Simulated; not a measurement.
## Run report: Ta2O5, geometry relaxation (part 1 of 2)

Ta2O5 (14 atoms in the cell), computed with DFT PBEsol, scalar-relativistic, plane waves, PAW, no spin polarisation.

The structure derives from a Materials Project entry. It belongs to a series of runs on one base structure; here: cell and atoms relaxed tightly for response. Figures and captions count atoms from 1; the log counts them from 0 in places.

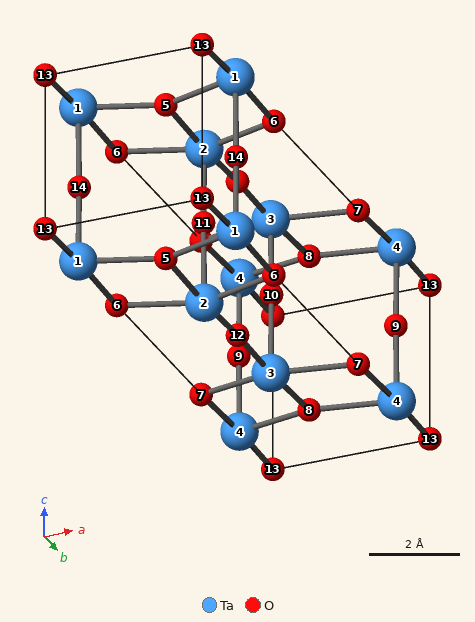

Figure 1. The structure as given in the input (ball-and-stick view of the cell of the calculation, seen at an oblique angle; atoms are numbered from 1 in the order of the input). An atom can appear more than once, as a periodic image. Near neighbours in the periodic cell (some may lie outside the picture): Ta has 6 O at 1.88 to 2.19 Å; O has 3 Ta at 1.99 to 2.19 Å; O has 2 Ta at 1.88 to 1.99 Å.

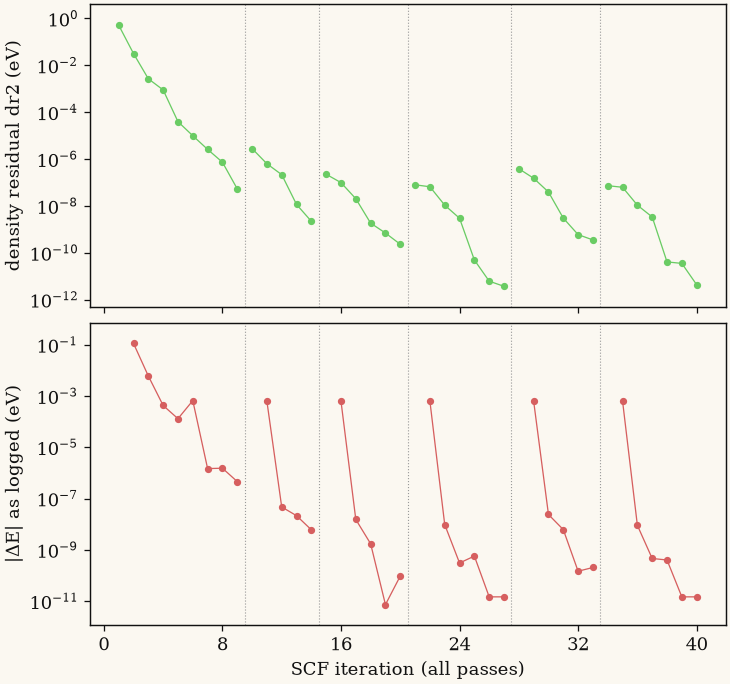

Figure 2. Convergence of the self-consistent field: density residual dr2 and size of the energy change against the SCF iteration. The dotted lines part the SCF passes of the relaxation: geometry steps, rejected trials and re-solves on a re-selected basis. The 6 passes take 5 to 9 iterations each, 40 in all.

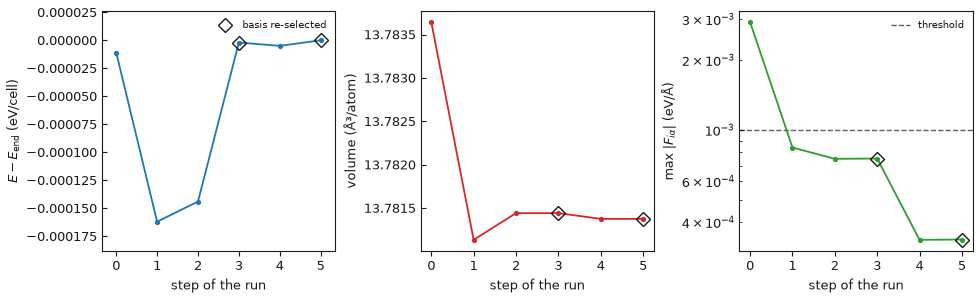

Figure 3. Progress of the relaxation, step by step (the first geometry is step 0 here and step 1 in the log). Over 3 geometry steps the energy rises by next to nothing (0.0 meV per cell of the calculation). Largest force component: 0.0029 eV/Å at the start, 0.00034 eV/Å at the end. The pressure goes from −0.04 to 0.00 GPa. 1 further SCF at an unchanged geometry re-selected the plane-wave basis for the new cell. The atoms keep their places (all moves are under 0.005 Å). The cell stays as it was. The space group stays Pmmn (No. 59). The energy change given includes the shifts at the re-selections in mid-walk, which come without any move. A last SCF at the same geometry on a re-selected plane-wave basis shifts the energy by +0.0 meV per cell of the calculation.

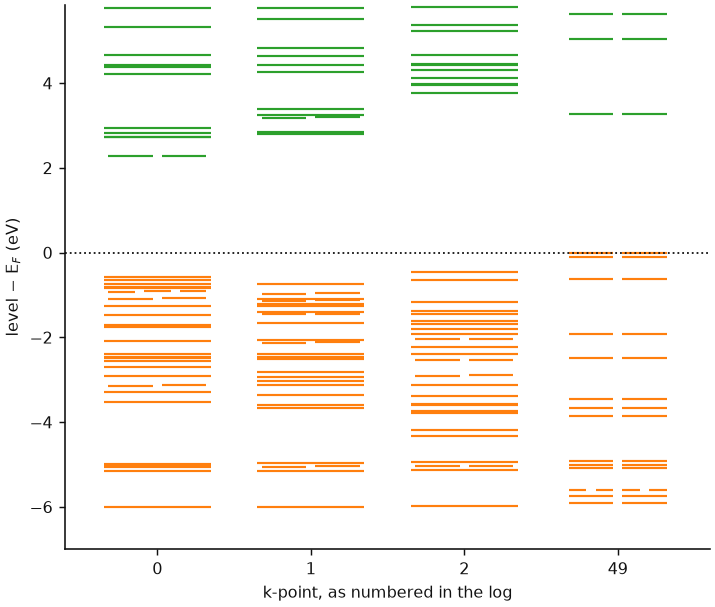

Figure 4. Kohn–Sham levels near the Fermi level (dotted) at the few k-points that the log prints; levels within 0.02 eV of each other stand side by side. Among these points the highest filled and lowest empty levels are 2.27 eV apart, which is the gap on the mesh.

The input that produced these results follows, with the program's output.

### Input
```yaml
crystal:
  lattice:
    - [3.838221508, 0.0, 0.0]
    - [0.0, 12.995002236, 0.0]
    - [0.0, 0.0, 3.8688832535]
  atoms:
    - { symbol: Ta, position: [0.0, 0.1461547701, 0.0213724075] }
    - { symbol: Ta, position: [0.5, 0.3538452299, 0.9786275925] }
    - { symbol: Ta, position: [0.5, 0.6461547701, 0.9786275925] }
    - { symbol: Ta, position: [0.0, 0.8538452299, 0.0213724075] }
    - { symbol: O, position: [0.5, 0.1851971458, 0.0019995437] }
    - { symbol: O, position: [0.0, 0.3148028542, 0.9980004563] }
    - { symbol: O, position: [0.0, 0.6851971458, 0.9980004563] }
    - { symbol: O, position: [0.5, 0.8148028542, 0.0019995437] }
    - { symbol: O, position: [0.0, 0.8506478908, 0.5073769272] }
    - { symbol: O, position: [0.5, 0.6493521092, 0.4926230728] }
    - { symbol: O, position: [0.5, 0.3506478908, 0.4926230728] }
    - { symbol: O, position: [0.5, 0.5, 0.9953874552] }
    - { symbol: O, position: [0.0, 0.0, 0.0046125448] }
    - { symbol: O, position: [0.0, 0.1493521092, 0.5073769272] }
basis:
  ecutwfc: 420
kpoints:
  mp_grid: { grid: [8, 2, 8] }
hamiltonian:
  xc: pbesol
scf:
  occupations: { method: fixed }
output:
  forces: true
  stress: true
  eigenvalues: true
relax:
  adjacent_minimum: "off"
  f_tol: 0.001
  max_steps: 60
  cell: { stress_tol: 0.01 }
```

Run as:
```bash
dft run input.yaml --threads 4 --pin off --max-ram 12288MiB --backend cpu --events-out ev --progress --plain --runs-dir out
```

### The program's output
```
Engine: dft, aarch64-unknown-linux-gnu
Pseudopotentials: kind: paw
Pseudopotential: Ta, paw, valence charge 13, recommended cutoff 420 eV (normal), Ta.paw
Pseudopotential: O, paw, valence charge 6, recommended cutoff 420 eV (normal), O.paw
Functional definition: PBEsol
  exchange = pbesol_x
  correlation = pbesol_c
Crystal: 14 atoms, lattice volume = 192.971 Å³
Basis set: ecut = 420 eV, 3795 PW (Γ), exchange–correlation on 54×180×54 points (8 copies of the dense FFT grid, shifted against one another)
Bands: 70, of which v1, the nominal top of the filled ones, is band 56 counted from 1 (55 counted from 0)
Symmetry: 8 space group operations
Space group: Pmmn (ITA 59), of the structure as read, at distance tolerance 5.8e-5 Å
k-points: 50 of 128
Non-local potential: Ta, projectors of the file, l = 0: 3, l = 1: 2, l = 2: 2, l = 3: 1
Non-local potential: O, projectors of the file, l = 0: 2, l = 1: 2, l = 2: 1
PAW form: soft (Blöchl's): semilocal exchange-correlation on the pseudo side does not see the compensation charge
PAW frozen core: Ta, regenerated for the run's functional, and the local potential with it (the file was generated under x = pbe(κ = 0.804, μ = 0.2195149727645171), c = pbe(β = 0.06672455060314922))
PAW frozen core: O, regenerated for the run's functional, and the local potential with it (the file was generated under x = pbe(κ = 0.804, μ = 0.2195149727645171), c = pbe(β = 0.06672455060314922))
PAW one-centre angular grid: Ta, 590 points (default); XC on 64 Gauss nodes
PAW one-centre angular grid: O, 110 points (default); XC on 64 Gauss nodes
Initial density: superposition of atomic densities (neutral atoms: chi_scale 0, normalization atom), corrected by the library's trained network
Initial wavefunctions: pseudopotential atomic-orbital guess
Functional: x = pbesol(κ = 0.804, μ = 0.12345679012345678), c = pbesol(β = 0.046)
SCF iter   1: F=—  HF=-44849.248590 eV  |F-HF|=—  |Δ(HF+E_count)|=         —  Δρ=1.76e-2  dr2=5.17e-1  ethr=1.77e-3  ⟨swp⟩=4.7  Hψ=12193  notcnv=0  defer=581
preconditioner: auto → Resta (q_TF=auto, 2.492 Å⁻¹)  ε∞=5.5  [insulator: Δε(μ)=2.010 eV  Ē_g=11.310 eV  n_scr=50 (ndim 8)  ℏωp=23.9 eV  f_vac=0.159  ε∞_Penn≈5.5]
SCF iter   2: F=—  HF=-44849.136178 eV  |F-HF|=—  |Δ(HF+E_count)|=   1.12e-1  Δρ=4.78e-3  dr2=3.17e-2  ethr=4.62e-4  ⟨swp⟩=2.0  Hψ=5761  notcnv=0  defer=589
SCF iter   3: F=—  HF=-44849.130176 eV  |F-HF|=—  |Δ(HF+E_count)|=   6.00e-3  Δρ=1.41e-3  dr2=2.66e-3  ethr=2.83e-5  ⟨swp⟩=2.0  Hψ=4888  notcnv=0  defer=599
SCF iter   4: F=—  HF=-44849.130601 eV  |F-HF|=—  |Δ(HF+E_count)|=   4.25e-4  Δρ=7.33e-4  dr2=8.89e-4  ethr=2.37e-6  ⟨swp⟩=2.2  Hψ=5681  notcnv=0  defer=599
SCF iter   5: F=—  HF=-44849.130471 eV  |F-HF|=—  |Δ(HF+E_count)|=   1.30e-4  Δρ=1.43e-4  dr2=3.93e-5  ethr=7.94e-7  ⟨swp⟩=2.0  Hψ=5036  notcnv=0  defer=447
SCF iter   6: F=—  HF=-44849.131130 eV  |F-HF|=—  |Δ(HF+E_count)|=   6.59e-4  Δρ=6.57e-5  dr2=9.86e-6  ethr=3.51e-8  ⟨swp⟩=2.5  Hψ=5548  notcnv=0  defer=405
SCF iter   7: F=—  HF=-44849.131132 eV  |F-HF|=—  |Δ(HF+E_count)|=   1.47e-6  Δρ=3.12e-5  dr2=2.58e-6  ethr=8.81e-9  ⟨swp⟩=2.0  Hψ=4816  notcnv=0  defer=405
SCF iter   8: F=—  HF=-44849.131133 eV  |F-HF|=—  |Δ(HF+E_count)|=   1.52e-6  Δρ=1.94e-5  dr2=7.30e-7  ethr=2.30e-9  ⟨swp⟩=2.0  Hψ=4979  notcnv=0  defer=405
SCF iter   9: F=-44849.131134 eV  HF=-44849.131134 eV  |F-HF|=1.39e-7  |Δ(HF+E_count)|=   4.58e-7  Δρ=4.21e-6  dr2=5.32e-8  ethr=8.93e-11  ⟨swp⟩=11.3  Hψ=17734  notcnv=0
SCF 1 converged in 9 iterations: F = -44849.131134 eV  dr2 = 5.32e-8
  greatest PAW one-centre occupation: 1.000 electrons in one spin orbital (limit 2), on the Ta atom at site 3 (counted from 0), in its partial waves of l = 0
relax step   1: F+E_penalty+E_count = -44849.13113372 eV  Δ(F+E_penalty+E_count) = +0.000e0 eV  max|allowed force component| = 2.917e-3 eV/Å  Δτ_max = 0.0000 Å  P = -0.036 GPa  Ω = 192.971 Å³  (9 SCF iters, dr2 threshold 1.00e-7 eV, accepted)
Crystal: 14 atoms, lattice volume = 192.936 Å³
Initial density: handed on by an earlier stage of this run
Initial wavefunctions: those handed on with the density
iter 1 solved again at ethr=2.81e-9 eV; its pass at ethr=3.10e-3 eV (dr2=3.14e-6 eV) is discarded
SCF iter   1: F=—  HF=-44849.130661 eV  |F-HF|=—  |Δ(HF+E_count)|=         —  Δρ=5.08e-5  dr2=2.79e-6  ethr=2.81e-9  ⟨swp⟩=2.0  Hψ=12391  notcnv=0  defer=69
preconditioner: auto → Resta (q_TF=auto, 2.492 Å⁻¹)  ε∞=5.4  [insulator: Δε(μ)=2.272 eV  Ē_g=11.444 eV  n_scr=50 (ndim 8)  ℏωp=23.9 eV  f_vac=0.156  ε∞_Penn≈5.4]
SCF iter   2: F=—  HF=-44849.131285 eV  |F-HF|=—  |Δ(HF+E_count)|=   6.24e-4  Δρ=2.40e-5  dr2=6.28e-7  ethr=2.49e-9  ⟨swp⟩=2.0  Hψ=5895  notcnv=0  defer=69
SCF iter   3: F=—  HF=-44849.131285 eV  |F-HF|=—  |Δ(HF+E_count)|=   4.68e-8  Δρ=1.16e-5  dr2=2.15e-7  ethr=5.60e-10  ⟨swp⟩=2.0  Hψ=4975  notcnv=0  defer=69
SCF iter   4: F=—  HF=-44849.131285 eV  |F-HF|=—  |Δ(HF+E_count)|=   2.14e-8  Δρ=2.47e-6  dr2=1.15e-8  ethr=1.92e-10  ⟨swp⟩=2.0  Hψ=4770  notcnv=0  defer=69
SCF iter   5: F=-44849.131285 eV  HF=-44849.131285 eV  |F-HF|=1.29e-9  |Δ(HF+E_count)|=   6.02e-9  Δρ=1.16e-6  dr2=2.19e-9  ethr=3.79e-12  ⟨swp⟩=9.1  Hψ=16464  notcnv=0
SCF 2 converged in 5 iterations: F = -44849.131285 eV  dr2 = 2.19e-9
relax step   2: F+E_penalty+E_count = -44849.13128465 eV  Δ(F+E_penalty+E_count) = -1.509e-4 eV  max|allowed force component| = 8.397e-4 eV/Å  Δτ_max = 0.0003 Å  P = +0.007 GPa  Ω = 192.936 Å³  energy of the carried Pulay correction = +1.453e-4 eV  (5 SCF iters, dr2 threshold 4.25e-9 eV, accepted)
Crystal: 14 atoms, lattice volume = 192.940 Å³
iter 1 solved again at ethr=2.24e-10 eV; its pass at ethr=3.10e-3 eV (dr2=2.51e-7 eV) is discarded
SCF iter   1: F=—  HF=-44849.130643 eV  |F-HF|=—  |Δ(HF+E_count)|=         —  Δρ=1.58e-5  dr2=2.23e-7  ethr=2.24e-10  ⟨swp⟩=2.1  Hψ=12415  notcnv=0
SCF iter   2: F=—  HF=-44849.131267 eV  |F-HF|=—  |Δ(HF+E_count)|=   6.24e-4  Δρ=8.30e-6  dr2=9.82e-8  ethr=1.99e-10  ⟨swp⟩=3.0  Hψ=7040  notcnv=0
SCF iter   3: F=—  HF=-44849.131267 eV  |F-HF|=—  |Δ(HF+E_count)|=   1.52e-8  Δρ=4.15e-6  dr2=2.02e-8  ethr=8.77e-11  ⟨swp⟩=2.0  Hψ=4484  notcnv=0
SCF iter   4: F=—  HF=-44849.131267 eV  |F-HF|=—  |Δ(HF+E_count)|=   1.72e-9  Δρ=9.78e-7  dr2=1.83e-9  ethr=1.81e-11  ⟨swp⟩=2.3  Hψ=4907  notcnv=0
SCF iter   5: F=—  HF=-44849.131267 eV  |F-HF|=—  |Δ(HF+E_count)|=  7.28e-12  Δρ=8.59e-7  dr2=6.93e-10  ethr=1.63e-12  ⟨swp⟩=2.0  Hψ=4737  notcnv=0
SCF iter   6: F=-44849.131267 eV  HF=-44849.131267 eV  |F-HF|=5.82e-11  |Δ(HF+E_count)|=  9.46e-11  Δρ=4.50e-7  dr2=2.29e-10  ethr=1.00e-12  ⟨swp⟩=5.0  Hψ=15111  notcnv=0
SCF 3 converged in 6 iterations: F = -44849.131267 eV  dr2 = 2.29e-10
relax step   3: F+E_penalty+E_count = -44849.13126742 eV  Δ(F+E_penalty+E_count) = +1.724e-5 eV  max|allowed force component| = 7.512e-4 eV/Å  Δτ_max = 0.0001 Å  P = +0.002 GPa  Ω = 192.940 Å³  energy of the carried Pulay correction = +1.276e-4 eV  (6 SCF iters, dr2 threshold 2.56e-10 eV, accepted)
Initial wavefunctions: pseudopotential atomic-orbital guess (no wavefunctions were taken with the density)
iter 1 solved again at ethr=1.60e-8 eV; its pass at ethr=3.10e-3 eV (dr2=1.80e-5 eV) is discarded
SCF iter   1: F=—  HF=-44849.130500 eV  |F-HF|=—  |Δ(HF+E_count)|=         —  Δρ=1.12e-5  dr2=7.92e-8  ethr=1.60e-8  ⟨swp⟩=4.0  Hψ=23041  notcnv=0  defer=599
preconditioner: auto → Resta (q_TF=auto, 2.492 Å⁻¹)  ε∞=5.4  [insulator: Δε(μ)=2.272 eV  Ē_g=11.455 eV  n_scr=50 (ndim 8)  ℏωp=23.9 eV  f_vac=0.156  ε∞_Penn≈5.4]
SCF iter   2: F=—  HF=-44849.131125 eV  |F-HF|=—  |Δ(HF+E_count)|=   6.25e-4  Δρ=7.06e-6  dr2=6.54e-8  ethr=7.07e-11  ⟨swp⟩=3.0  Hψ=8153  notcnv=0  defer=541
SCF iter   3: F=—  HF=-44849.131125 eV  |F-HF|=—  |Δ(HF+E_count)|=   9.59e-9  Δρ=3.59e-6  dr2=1.07e-8  ethr=5.84e-11  ⟨swp⟩=2.0  Hψ=4255  notcnv=0  defer=541
SCF iter   4: F=—  HF=-44849.131125 eV  |F-HF|=—  |Δ(HF+E_count)|=  3.06e-10  Δρ=2.21e-6  dr2=2.96e-9  ethr=9.57e-12  ⟨swp⟩=1.8  Hψ=3415  notcnv=0  defer=541
SCF iter   5: F=—  HF=-44849.131125 eV  |F-HF|=—  |Δ(HF+E_count)|=  5.68e-10  Δρ=2.53e-7  dr2=4.90e-11  ethr=2.65e-12  ⟨swp⟩=2.3  Hψ=4691  notcnv=0  defer=541
SCF iter   6: F=—  HF=-44849.131125 eV  |F-HF|=—  |Δ(HF+E_count)|=  1.46e-11  Δρ=7.51e-8  dr2=6.11e-12  ethr=1.00e-12  ⟨swp⟩=1.0  Hψ=3097  notcnv=0  defer=541
SCF iter   7: F=-44849.131125 eV  HF=-44849.131125 eV  |F-HF|=1.46e-11  |Δ(HF+E_count)|=  1.46e-11  Δρ=7.20e-8  dr2=3.67e-12  ethr=1.00e-12  ⟨swp⟩=13.8  Hψ=18243  notcnv=0
SCF 4 converged in 7 iterations: F = -44849.131125 eV  dr2 = 3.67e-12
relax step   4: F+E_penalty+E_count = -44849.13112466 eV  Δ(F+E_penalty+E_count) = +1.428e-4 eV  max|allowed force component| = 7.528e-4 eV/Å  Δτ_max = 0.0000 Å  P = +0.000 GPa  Ω = 192.940 Å³  stress off target by 1.19e-2 GPa  SCF on the basis re-selected at this cell (its energy is not comparable with the rows above)  (7 SCF iters)
basis re-selected at this cell: Δ(F+E_penalty+E_count) = +1.428e-4 eV, ΔP = -0.001 GPa vs the last step (what re-selecting the basis moved, of the pressure what is left beyond the Pulay correction that the steps carried, after the strain that the cell walked since its last selection, with what the two solves' SCF thresholds leave and, on support functions, any second-order correction that the steps lacked; it is no measure of the basis error at this ecutwfc). This SCF's stress stands 1.19e-2 GPa from its target on what of the cell is left free (relax.cell.stress_tol is 1.00e-2 GPa) and its largest allowed force component is 7.53e-4 eV/Å (relax.f_tol is 1.00e-3 eV/Å): not within both, so this SCF does not close the relaxation
Crystal: 14 atoms, lattice volume = 192.939 Å³
iter 1 solved again at ethr=3.64e-10 eV; its pass at ethr=3.10e-3 eV (dr2=4.08e-7 eV) is discarded
SCF iter   1: F=—  HF=-44849.130504 eV  |F-HF|=—  |Δ(HF+E_count)|=         —  Δρ=1.81e-5  dr2=3.85e-7  ethr=3.64e-10  ⟨swp⟩=2.6  Hψ=12580  notcnv=0
SCF iter   2: F=—  HF=-44849.131128 eV  |F-HF|=—  |Δ(HF+E_count)|=   6.25e-4  Δρ=1.06e-5  dr2=1.51e-7  ethr=3.43e-10  ⟨swp⟩=3.0  Hψ=6871  notcnv=0
SCF iter   3: F=—  HF=-44849.131128 eV  |F-HF|=—  |Δ(HF+E_count)|=   2.38e-8  Δρ=5.22e-6  dr2=3.90e-8  ethr=1.35e-10  ⟨swp⟩=2.0  Hψ=4619  notcnv=0
SCF iter   4: F=—  HF=-44849.131128 eV  |F-HF|=—  |Δ(HF+E_count)|=   6.13e-9  Δρ=1.18e-6  dr2=3.00e-9  ethr=3.49e-11  ⟨swp⟩=2.1  Hψ=4549  notcnv=0
SCF iter   5: F=—  HF=-44849.131128 eV  |F-HF|=—  |Δ(HF+E_count)|=  1.46e-10  Δρ=7.07e-7  dr2=5.93e-10  ethr=2.68e-12  ⟨swp⟩=2.1  Hψ=4378  notcnv=0
SCF iter   6: F=-44849.131128 eV  HF=-44849.131128 eV  |F-HF|=2.47e-10  |Δ(HF+E_count)|=  2.04e-10  Δρ=4.34e-7  dr2=3.51e-10  ethr=1.00e-12  ⟨swp⟩=6.8  Hψ=14638  notcnv=0
SCF 5 converged in 6 iterations: F = -44849.131128 eV  dr2 = 3.51e-10
relax step   5: F+E_penalty+E_count = -44849.13112846 eV  Δ(F+E_penalty+E_count) = -3.795e-6 eV  max|allowed force component| = 3.361e-4 eV/Å  Δτ_max = 0.0002 Å  P = -0.000 GPa  Ω = 192.939 Å³  energy of the carried Pulay correction = +3.287e-6 eV  (6 SCF iters, dr2 threshold 3.52e-10 eV, accepted)
iter 1 solved again at ethr=1.61e-8 eV; its pass at ethr=3.10e-3 eV (dr2=1.80e-5 eV) is discarded
```

Time and hardware: the PBEsol cell relaxation behind this (14 atoms in its input) took 2.6 min of wall time on 4 threads of Arm Neoverse N1, with a peak memory of 0.91 GiB. The host was shared with other jobs. The program was a development build.
